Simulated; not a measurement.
# Eu2CN2Cl2 (C2/m): the equilibrium volume, part 2 of 2

Aim: the volume at which the pressure of Eu2CN2Cl2 (C2/m) vanishes.

DFT PBE+U (U_eff = 6 eV on Eu 4f), scalar-relativistic, plane waves, PAW.

## Step 3: Relaxing cell and atoms

The input, input.yaml:

```yaml
crystal:
  lattice:
    - [4.82597991, -2.12197634, 0.0]
    - [4.82597991, 2.12197634, 0.0]
    - [-1.0087502, 0.0, 7.17584082]
  atoms:
    - { symbol: Eu, position: [0.31846, 0.31846, 0.73039], spin: 7.46 }
    - { symbol: Eu, position: [0.68154, 0.68154, 0.26961], spin: 7.46 }
    - { symbol: C, position: [0.0, 0.0, 0.5] }
    - { symbol: "N", position: [0.1163, 0.1163, 0.4473] }
    - { symbol: "N", position: [0.8837, 0.8837, 0.5527] }
    - { symbol: Cl, position: [0.3705, 0.3705, 0.1496] }
    - { symbol: Cl, position: [0.6295, 0.6295, 0.8504] }
basis:
  ecutwfc: 420
kpoints:
  mp_grid: { grid: [6, 6, 4] }
hamiltonian:
  xc: pbe
  hubbard: { sites: [{ species: Eu, l: f, u_eff: 6.0 }] }
scf:
  occupations: { method: gaussian, width: 0.02 }
  lower_state_search: "off"
output:
  forces: true
  stress: true
  eigenvalues: true
  populations: true
  hubbard: { sites: [{ species: Eu, l: f }] }
  write_density: true
  write_potential: true
  elf: true
  volumetric_format: npy
magnetization:
  spin_polarized: true
relax:
  adjacent_minimum: "off"
  f_tol: 0.005
  max_steps: 80
  cell: { stress_tol: 0.05 }
```

Run with:

```console
dft run input.yaml --threads 8 --pin off --max-ram 14336MiB --backend cpu --events-out ev --progress --plain --runs-dir out
```

What it wrote:

```text
Warning: RAYON_NUM_THREADS=8 ignored (pool sized by the plan → 8); use --threads N
Eu: projections on atomic orbitals take those of the free atom [Kr 4d10] 4f7 5s2 5p6 5d0 6s2, of charge +0.00 (hamiltonian.pseudopotentials.projection_atoms); the dataset's partial waves leave at most 1.0e-3 of an orbital's norm unspanned inside its sphere
C: projections on atomic orbitals take those of the free atom [He] 2s2 2p2, of charge +0.00 (hamiltonian.pseudopotentials.projection_atoms); the dataset's partial waves leave at most 3.7e-9 of an orbital's norm unspanned inside its sphere
N: projections on atomic orbitals take those of the free atom [He] 2s2 2p3, of charge +0.00 (hamiltonian.pseudopotentials.projection_atoms); the dataset's partial waves leave at most 9.3e-9 of an orbital's norm unspanned inside its sphere
Cl: projections on atomic orbitals take those of the free atom [Ne] 3s2 3p5, of charge +0.00 (hamiltonian.pseudopotentials.projection_atoms); the dataset's partial waves leave at most 2.1e-7 of an orbital's norm unspanned inside its sphere
Engine: dft, aarch64-unknown-linux-gnu
Pseudopotentials: kind: paw
Pseudopotential: Eu, paw, valence charge 17, recommended cutoff 420 eV (normal), Eu.paw
Pseudopotential: C, paw, valence charge 4, recommended cutoff 420 eV (normal), C.paw
Pseudopotential: N, paw, valence charge 5, recommended cutoff 420 eV (normal), N.paw
Pseudopotential: Cl, paw, valence charge 7, recommended cutoff 420 eV (normal), Cl.paw
Functional definition: PBE
  parameter kappa = 0.804
  parameter beta = 0.06672455060314922
  exchange = pbe_x(kappa = kappa, mu = beta*pi^2/3)
  correlation = pbe_c(beta = beta)
Crystal: 7 atoms, lattice volume = 146.970 Å³
Basis set: ecut = 420 eV, 2863 PW (Γ), exchange–correlation on 72×72×100 points (8 copies of the dense FFT grid, shifted against one another)
Bands: 47, of which v1, the nominal top of the filled ones, is band 31 counted from 1 (30 counted from 0)
Symmetry: 4 space group operations
Space group: C2/m (ITA 12), of the structure as read, at distance tolerance 5.3e-5 Å
Magnetic group: BNS 12.58 (UNI 65), of the structure as read, at distance tolerance 5.3e-5 Å
k-points: 47 of 144
Non-local potential: Eu, projectors of the file, l = 0: 3, l = 1: 2, l = 2: 2, l = 3: 3
Non-local potential: C, projectors of the file, l = 0: 2, l = 1: 2, l = 2: 1
Non-local potential: N, projectors of the file, l = 0: 2, l = 1: 2, l = 2: 1
Non-local potential: Cl, projectors of the file, l = 0: 2, l = 1: 2, l = 2: 2
PAW form: soft (Blöchl's): semilocal exchange-correlation on the pseudo side does not see the compensation charge
PAW one-centre angular grid: Eu, 590 points (default); XC on 64 Gauss nodes
PAW one-centre angular grid: C, 110 points (default); XC on 64 Gauss nodes
PAW one-centre angular grid: N, 110 points (default); XC on 64 Gauss nodes
PAW one-centre angular grid: Cl, 110 points (default); XC on 64 Gauss nodes
Initial density: superposition of atomic densities (chi_scale 0.1, normalization cell, long waves kept (reshape's long-wave potential 0.15 eV rms))
Starting moments: Σ|m| = 14.92 μB on 2 of 7 sites
Initial wavefunctions: pseudopotential atomic-orbital guess
Functional: x = pbe(κ = 0.804, μ = 0.2195149727645171), c = pbe(β = 0.06672455060314922)
SCF iter   1: F=—  HF=-20721.075098 eV  |F-HF|=—  |Δ(HF+E_count)|=         —  Δρ=2.32e-1 (↑2.32e-1 ↓1.78e-1)  dr2=1.66e1  dr2_m=5.43e1  M=14.000 μB ∫|m|=14.468 μB  β_m=1.00  ethr=3.10e-3  ⟨swp⟩=6.8  Hψ=18179  notcnv=0
preconditioner: auto → Resta (q_TF=auto, 2.363 Å⁻¹)  ε∞=3.7  [insulator: Δε(μ)=3.891 eV  Ē_g=14.154 eV  σ=0.020 eV  W_gap=1.00  n_scr=30 (ndim 8)  ℏωp=23.3 eV  f_vac=0.014  D(μ)=0.00/eV (n_scr^D=0)  ε∞_Penn≈3.7]
spin=Collinear: Resta preconditioning applied to the charge; magnetization (m = ρ↑ − ρ↓) channel mixes plain (no charge-response kernel on spin).
SCF iter   2: F=—  HF=-20706.687619 eV  |F-HF|=—  |Δ(HF+E_count)|=    1.44e1  Δρ=4.59e-2 (↑4.59e-2 ↓2.70e-2)  dr2=5.05e0  dr2_m=1.02e0  M=14.000 μB ∫|m|=14.269 μB  β_m=1.00  ethr=3.10e-3  ⟨swp⟩=4.2  Hψ=11682  notcnv=0  defer=528
SCF iter   3: F=—  HF=-20710.121790 eV  |F-HF|=—  |Δ(HF+E_count)|=    3.43e0  Δρ=1.24e-2 (↑1.24e-2 ↓1.03e-2)  dr2=6.64e-1  dr2_m=1.36e-2  M=14.000 μB ∫|m|=14.239 μB  β_m=1.00  ethr=3.10e-3  ⟨swp⟩=4.9  Hψ=10395  notcnv=0  defer=543
SCF iter   4: F=—  HF=-20715.454759 eV  |F-HF|=—  |Δ(HF+E_count)|=    5.33e0  Δρ=6.41e-3 (↑5.89e-3 ↓6.41e-3)  dr2=1.87e-1  dr2_m=8.10e-3  M=14.000 μB ∫|m|=14.228 μB  β_m=0.30  ethr=1.07e-3  ⟨swp⟩=4.2  Hψ=9954  notcnv=0  defer=533
SCF iter   5: F=—  HF=-20718.584157 eV  |F-HF|=—  |Δ(HF+E_count)|=    3.13e0  Δρ=4.78e-3 (↑4.78e-3 ↓4.33e-3)  dr2=2.36e-2  dr2_m=2.23e-2  M=14.000 μB ∫|m|=14.209 μB  β_m=0.30  ethr=3.01e-4  ⟨swp⟩=5.4  Hψ=9674  notcnv=0  defer=534
Mixer restart at iter 5: flushing history
spin-set hold released at iteration 5 (site moments contracting): the magnetisation degrees of freedom join the quasi-Newton model from the next iteration; the mixer history was flushed
SCF iter   6: F=—  HF=-20719.795566 eV  |F-HF|=—  |Δ(HF+E_count)|=    1.21e0  Δρ=4.45e-3 (↑3.61e-3 ↓4.45e-3)  dr2=1.12e-2  dr2_m=1.96e-2  M=14.000 μB ∫|m|=14.204 μB  β_m=0.65  ethr=3.81e-5  ⟨swp⟩=4.1  Hψ=9646  notcnv=0  defer=529
SCF iter   7: F=—  HF=-20721.184043 eV  |F-HF|=—  |Δ(HF+E_count)|=    1.39e0  Δρ=4.00e-3 (↑4.00e-3 ↓1.22e-3)  dr2=1.15e-2  dr2_m=8.54e-3  M=14.000 μB ∫|m|=14.192 μB  β_m=0.59  ethr=1.80e-5  ⟨swp⟩=6.3  Hψ=13457  notcnv=0  defer=533
SCF iter   8: F=—  HF=-20721.179416 eV  |F-HF|=—  |Δ(HF+E_count)|=   4.63e-3  Δρ=9.57e-4 (↑9.08e-4 ↓9.57e-4)  dr2=6.25e-4  dr2_m=1.11e-3  M=14.000 μB ∫|m|=14.197 μB  β_m=0.72  ethr=1.80e-5  ⟨swp⟩=4.1  Hψ=9711  notcnv=0  defer=526
SCF iter   9: F=—  HF=-20721.181748 eV  |F-HF|=—  |Δ(HF+E_count)|=   2.33e-3  Δρ=2.74e-4 (↑2.72e-4 ↓2.74e-4)  dr2=1.86e-4  dr2_m=7.68e-5  M=14.000 μB ∫|m|=14.197 μB  β_m=0.79  ethr=1.01e-6  ⟨swp⟩=2.8  Hψ=7933  notcnv=0  defer=525
SCF iter  10: F=—  HF=-20721.182063 eV  |F-HF|=—  |Δ(HF+E_count)|=   3.15e-4  Δρ=9.10e-5 (↑7.53e-5 ↓9.10e-5)  dr2=6.26e-5  dr2_m=5.18e-7  M=14.000 μB ∫|m|=14.197 μB  β_m=0.83  ethr=2.99e-7  ⟨swp⟩=2.1  Hψ=7364  notcnv=0  defer=523
SCF iter  11: F=—  HF=-20721.182115 eV  |F-HF|=—  |Δ(HF+E_count)|=   5.22e-5  Δρ=5.09e-5 (↑5.09e-5 ↓4.53e-5)  dr2=1.85e-5  dr2_m=4.64e-8  M=14.000 μB ∫|m|=14.198 μB  β_m=0.88  ethr=1.01e-7  ⟨swp⟩=2.1  Hψ=6938  notcnv=0  defer=524
SCF iter  12: F=—  HF=-20721.182137 eV  |F-HF|=—  |Δ(HF+E_count)|=   2.17e-5  Δρ=1.38e-5 (↑1.38e-5 ↓1.32e-5)  dr2=2.12e-6  dr2_m=2.56e-9  M=14.000 μB ∫|m|=14.198 μB  β_m=0.94  ethr=2.98e-8  ⟨swp⟩=2.0  Hψ=6117  notcnv=0  defer=523
SCF iter  13: F=—  HF=-20721.182141 eV  |F-HF|=—  |Δ(HF+E_count)|=   3.76e-6  Δρ=4.28e-6 (↑4.28e-6 ↓3.55e-6)  dr2=1.16e-7  dr2_m=2.00e-9  M=14.000 μB ∫|m|=14.198 μB  β_m=0.87  ethr=3.43e-9  ⟨swp⟩=2.0  Hψ=6198  notcnv=0  defer=523
SCF iter  14: F=-20721.182141 eV  HF=-20721.182141 eV  |F-HF|=7.57e-9  |Δ(HF+E_count)|=   1.78e-7  Δρ=8.40e-7 (↑8.40e-7 ↓5.65e-7)  dr2=3.60e-9  dr2_m=1.34e-10  M=14.000 μB ∫|m|=14.198 μB  ethr=1.61e-10  ⟨swp⟩=25.9  Hψ=45869  notcnv=0
SCF 1 converged in 14 iterations: F = -20721.182141 eV  dr2 = 3.60e-9
relax step   1: F+E_penalty+E_count = -20721.18214100 eV  Δ(F+E_penalty+E_count) = +0.000e0 eV  max|allowed force component| = 1.063e-1 eV/Å  Δτ_max = 0.0000 Å  P = +1.006 GPa  Ω = 146.970 Å³  (14 SCF iters, dr2 threshold 1.00e-7 eV, accepted)
[... from here on, the SCF cycles and remarks between the steps are left out ...]
relax step   2: F+E_penalty+E_count = -20721.18319263 eV  Δ(F+E_penalty+E_count) = -1.052e-3 eV  max|allowed force component| = 1.199e-1 eV/Å  Δτ_max = 0.0209 Å  P = -0.324 GPa  Ω = 151.137 Å³  energy of the carried Pulay correction = -5.489e-3 eV  (8 SCF iters, dr2 threshold 7.00e-7 eV, accepted)
relax step   3: F+E_penalty+E_count = -20721.18750517 eV  Δ(F+E_penalty+E_count) = -4.313e-3 eV  max|allowed force component| = 1.668e-2 eV/Å  Δτ_max = 0.0156 Å  P = -0.025 GPa  Ω = 149.998 Å³  energy of the carried Pulay correction = -4.004e-3 eV  (7 SCF iters, dr2 threshold 7.00e-7 eV, accepted)
relax step   4: F+E_penalty+E_count = -20721.18778450 eV  Δ(F+E_penalty+E_count) = -2.793e-4 eV  max|allowed force component| = 9.589e-3 eV/Å  Δτ_max = 0.0040 Å  P = +0.028 GPa  Ω = 149.841 Å³  energy of the carried Pulay correction = -3.799e-3 eV  (7 SCF iters, dr2 threshold 1.74e-8 eV, accepted)
relax step   5: F+E_penalty+E_count = -20721.18771962 eV  Δ(F+E_penalty+E_count) = +6.488e-5 eV  max|allowed force component| = 1.962e-3 eV/Å  Δτ_max = 0.0011 Å  P = +0.004 GPa  Ω = 149.921 Å³  energy of the carried Pulay correction = -3.904e-3 eV  (6 SCF iters, dr2 threshold 1.14e-8 eV, accepted)
relax step   6: F+E_penalty+E_count = -20721.19204315 eV  Δ(F+E_penalty+E_count) = -4.324e-3 eV  max|allowed force component| = 1.595e-3 eV/Å  Δτ_max = 0.0000 Å  P = +0.037 GPa  Ω = 149.921 Å³  stress off target by 7.35e-2 GPa  SCF on the basis re-selected at this cell (its energy is not comparable with the rows above)  (7 SCF iters)
relax step   7: F+E_penalty+E_count = -20721.19185575 eV  Δ(F+E_penalty+E_count) = +1.874e-4 eV  max|allowed force component| = 1.413e-2 eV/Å  Δτ_max = 0.0012 Å  P = +0.017 GPa  Ω = 150.077 Å³  energy of the carried Pulay correction = -2.396e-4 eV  (7 SCF iters, dr2 threshold 1.35e-8 eV, accepted)
relax step   8: F+E_penalty+E_count = -20721.19184270 eV  Δ(F+E_penalty+E_count) = +1.305e-5 eV  max|allowed force component| = 8.572e-4 eV/Å  Δτ_max = 0.0003 Å  P = -0.001 GPa  Ω = 150.091 Å³  energy of the carried Pulay correction = -2.575e-4 eV  (5 SCF iters, dr2 threshold 1.25e-8 eV, accepted)
relax step   9: F+E_penalty+E_count = -20721.19208665 eV  Δ(F+E_penalty+E_count) = -2.439e-4 eV  max|allowed force component| = 8.557e-4 eV/Å  Δτ_max = 0.0000 Å  P = +0.000 GPa  Ω = 150.091 Å³  stress off target by 4.59e-3 GPa  SCF on the basis re-selected at this cell (its energy is not comparable with the rows above)  (5 SCF iters)
basis re-selected at this cell: Δ(F+E_penalty+E_count) = -2.439e-4 eV, ΔP = +0.001 GPa vs the last step (what re-selecting the basis moved, of the pressure what is left beyond the Pulay correction that the steps carried, after the strain that the cell walked since its last selection, with what the two solves' SCF thresholds leave and, on support functions, any second-order correction that the steps lacked; it is no measure of the basis error at this ecutwfc). This SCF's stress stands 4.59e-3 GPa from its target on what of the cell is left free (relax.cell.stress_tol is 5.00e-2 GPa) and its largest allowed force component is 8.56e-4 eV/Å (relax.f_tol is 5.00e-3 eV/Å): within both
SCF converged after 5 iterations
Magnetization: 14.0000 μB (38.0000 up, 24.0000 down)
Absolute magnetization: 14.1969 μB (∫|ρ↑−ρ↓|, with the PAW one-centre terms)
Spin contamination: 0.0133 ħ² per cell (⟨S²⟩ above its minimum at these occupations)
Per-site moments (μB) at R_I (Å): [(6.7924987410742474, 1.0801938984418755), (6.7924987410742474, 1.0801938984418749), (0.0009467511167814369, 0.5104935811711641), (-0.016070550286109906, 0.5104935811711652), (-0.016070550286109868, 0.5104935811711641), (-0.014501212419228924, 1.24842559217543), (-0.014501212419229042, 1.2484255921754301)]
Free energy (F): -20721.192087 eV
Harris-Foulkes:  -20721.192087 eV  (|F-HF|=2.91e-11)
Internal energy: -20721.192087 eV  (E = F + TS)
E sigma→0 (E₀):  -20721.192087 eV
Fermi energy:    8.012652 eV
--- Per-component energies (eV) ---
  E_band       = -170.680913
  E_kinetic    = 1370.371399
  E_local      = -5751.936795  (includes V_loc(G=0)·N_el)
  E_nonlocal   = 1143.880795
  E_hartree    = 2232.331824
  E_xc         = -734.016001
  E_vxc        = -857.912502  (∫ρ·V_xc dr)
  E_hubbard    = 0.172167  (on-site DFT+U / exact-exchange correction)
  E_vhub       = -41.654003  (the Hubbard potential's part of the band-sum identity)
  E_paw        = -14459.351278  (= ΣΔE_a)
  E_vpaw       = -498.094021  (= ΣTr[D̂ρ^β])
  E_aug_tail   = 0.000379  (compensation charges beyond the density's cutoff)
  E_ewald      = -4522.644578
  E_smearing   = -0.000000  (= −TS)
  E_closure    = 0.000000  (closes the sum)
  Σ components = -20721.192087   (vs F -20721.192087, Δ=0.00e0)
--- Forces (eV/Å), atoms counted from 1 ---
  atom   1  Eu     0.00012166    -0.00000000     0.00017529
  atom   2  Eu    -0.00012166     0.00000000    -0.00017529
  atom   3  C      0.00000000     0.00000000     0.00000000
  atom   4  N     -0.00085572     0.00000000    -0.00011584
  atom   5  N      0.00085572    -0.00000000     0.00011584
  atom   6  Cl     0.00009481    -0.00000000    -0.00007487
  atom   7  Cl    -0.00009481     0.00000000     0.00007487
  max |Σ_I F_I| component: 4.07e-20 eV/Å
--- Stress (GPa, compression-positive) ---
       -0.003587      -0.000000       0.001712
       -0.000000       0.000149      -0.000000
        0.001712      -0.000000       0.004230
  P = ⅓ Tr σ = 0.0003 GPa (0.003 kbar)
--- Band table (eV; the first three rows and the last of 94) ---
  k-point 0 ↑: bands = ["-32.6968", "-32.6874", "-12.1496", "-11.7378", "-11.6298", "-11.5617", "-11.5222", "-11.5135", "-11.0752", "-9.3392", "-8.3620", "-8.1808", "0.3314", "1.2959", "1.5806", "1.8676", "2.7534", "2.8245", "3.3259", "3.6242", "3.7069", "3.8411", "4.7952", "4.8525", "5.8466", "5.8606", "5.8664", "5.8788", "5.8829", "5.8905", "5.8982", "5.9269", "5.9437", "5.9719", "6.0236", "6.0699", "6.0841", "6.0893", "9.5700", "10.1278", "10.5415", "11.2446", "11.3987", "11.4916", "11.8346", "12.2199", "12.6862"]
[... 3 lines left out ...]
Occupation matrices written to <dir>
--- Relaxed structure (7 steps of the walk, 7 accepted, 2 SCFs on fresh bases) ---
  F+E_penalty+E_count = -20721.19208665 eV   max|allowed force component| = 8.557e-4 eV/Å   (the final SCF, on the basis selected at the relaxed cell)
  cell:  # Å, volume = 150.0909 Å³
    - [4.846433439987378, -2.1352514094027524, -0.0010471978925562068]
    - [4.846433439987378, 2.1352514094027524, -0.0010471978925562068]
    - [-1.0145825963991588, 0.0, 7.252139638102541]
  atoms:
    - { symbol: Eu, position: [0.31784250258189595, 0.31784250258189595, 0.7287787001770046] }
    - { symbol: Eu, position: [0.6821574974181043, 0.6821574974181043, 0.27122129982299525] }
    - { symbol: C, position: [6.938893903907228e-18, 6.938893903907228e-18, 0.49999999999999994] }
    - { symbol: N, position: [0.11575567493704139, 0.11575567493704139, 0.4468517972444159] }
    - { symbol: N, position: [0.8842443250629588, 0.8842443250629588, 0.5531482027555837] }
    - { symbol: Cl, position: [0.3701411869891633, 0.3701411869891633, 0.14742233039622812] }
    - { symbol: Cl, position: [0.6298588130108368, 0.6298588130108368, 0.8525776696037717] }
--- Löwdin populations: 7 sites ---
  site symbol       q [e]    m [muB]
     0     Eu     16.3573     7.0393
     1     Eu     16.3573     7.0393
     2      C      3.6947     0.0065
     3      N      5.4483    -0.0282
     4      N      5.4483    -0.0282
     5     Cl      7.2611    -0.0196
     6     Cl      7.2611    -0.0196
  spilling = 0.002775 (of n_electrons = 62.000000)
--- Occupation matrices: 2 shells (run DFT+U table (all-electron-ortho-atomic); ε = 3.63e-6) ---
  Eu0 f_4F: site group Cs (m)
  Eu0 f_4F up     Tr n = 6.9855  λ = 0.996 0.998 0.998 0.998 0.998 0.999 0.999  [z(x2-y2) 0.56 A'(1.00) | xz2 0.45 A'(1.00) | xyz 0.85 A''(1.00) | yz2 0.87 A''(1.00) | x(x2-3y2) 0.39 A'(1.00) | y(3x2-y2) 0.96 A''(1.00) | z3 0.61 A'(1.00)]
  Eu0 f_4F dn     Tr n = 0.0142  λ = 0.001 0.001 0.001 0.002 0.002 0.003 0.004  [x(x2-3y2) 0.46 A'(1.00) | z(x2-y2) 0.42 A'(1.00) | y(3x2-y2) 0.56 A''(1.00) | yz2 0.56 A''(1.00) | xyz 1.00 A''(1.00) | xz2 0.46 A'(1.00) | z3 0.45 A'(1.00)]
  Eu1 f_4F: site group Cs (m)
  Eu1 f_4F up     Tr n = 6.9855  λ = 0.996 0.998 0.998 0.998 0.998 0.999 0.999  [z(x2-y2) 0.56 A'(1.00) | xz2 0.45 A'(1.00) | xyz 0.85 A''(1.00) | yz2 0.87 A''(1.00) | x(x2-3y2) 0.39 A'(1.00) | y(3x2-y2) 0.96 A''(1.00) | z3 0.61 A'(1.00)]
  Eu1 f_4F dn     Tr n = 0.0142  λ = 0.001 0.001 0.001 0.002 0.002 0.003 0.004  [x(x2-3y2) 0.46 A'(1.00) | z(x2-y2) 0.42 A'(1.00) | y(3x2-y2) 0.56 A''(1.00) | yz2 0.56 A''(1.00) | xyz 1.00 A''(1.00) | xz2 0.46 A'(1.00) | z3 0.45 A'(1.00)]
  Tr n, λ and their labels are of the run-group-symmetrised matrices; stabiliser: 4 of 8 elements of G0×{1,Θ} (closed), max defect 6.0e-15 at τ = 7.7e-7
```

Wall time 85 s (8 threads of Arm Neoverse V1, shared host); peak memory 1.2 GiB.

Step by step:

```tsv
step	energy from step 1 (meV/atom)	largest force component (eV/Å)	pressure (GPa)	volume (Å³/atom)
1	0.0	0.106	1.01	20.996
2	-0.2	0.120	-0.32	21.591
3	-0.8	0.017	-0.03	21.428
4	-0.8	0.010	0.03	21.406
5	-0.8	0.002	0.00	21.417
6	-1.4	0.002	0.04	21.417
7	-1.4	0.014	0.02	21.440
8	-1.4	0.001	0.00	21.442
9	-1.4	0.001	0.00	21.442
```

Step 1 is the start. Step 6 repeats a cell on a basis chosen anew, so the energy can jump there without a move. Step 9 repeats the geometry before it on a plane-wave basis chosen anew for the final cell, which leaves the energy as it was.

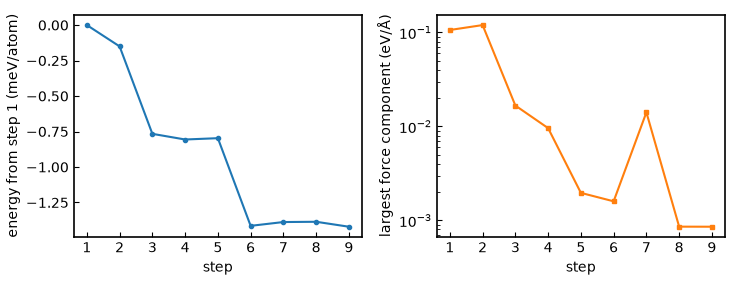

Energy (left) and largest force (right) by step.

In short: volume 21.442 Å³/atom, pressure 0.00 GPa, mesh gap 3.11 eV, spin moments in the atoms' spheres Eu 6.79 μB.

## Step 4: The cell, before and after

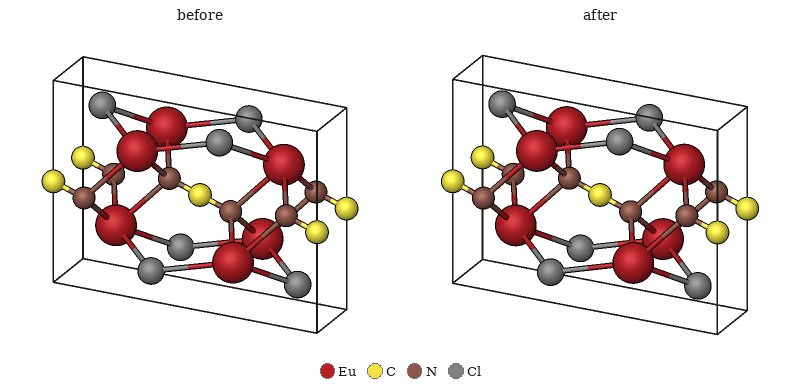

The structure before (left) and after (right), at one scale. Drawn in the start's conventional cell.

How the cell compares, before and after:

| cell as typed | before | after | change |
| --- | --- | --- | --- |
| a (Å) | 5.272 | 5.296 | +0.5 % |
| b (Å) | 5.272 | 5.296 | +0.5 % |
| c (Å) | 7.246 | 7.323 | +1.1 % |
| α (°) | 97.32 | 97.30 | -0.03° |
| β (°) | 97.32 | 97.30 | -0.03° |
| γ (°) | 47.47 | 47.55 | +0.08° |
| volume (Å³/atom) | 20.996 | 21.442 | +2.1 % |
| shortest distance (Å) | 1.235 | 1.238 | +0.2 % |
| space group | C2/m | C2/m | same |

## Step 5: Summary of results

The summary covers parts 1 to 2. Changes of volume or cell count from the first structure of part 1.

```
               quantity                                                                      value
                 volume                                                             21.442 Å³/atom
               pressure                                                                   0.00 GPa
      conventional cell  a = 9.693 Å, b = 4.271 Å, c = 7.323 Å, α = 90.00°, β = 97.98°, γ = 90.00°
        gap on the mesh                                                                    3.11 eV
spin moments in spheres                                                                 Eu 6.79 μB
```

**Reading.** From the first run shown, the volume went from 21.00 to 21.44 Å³/atom (+2.1 %) in 2 runs, where the pressure is zero within 0.01 GPa. Open d and f shells can converge to several self-consistent states; these numbers belong to the ones reached here. Spin–orbit coupling is left out, though the cell holds Eu; it splits the 4f levels.
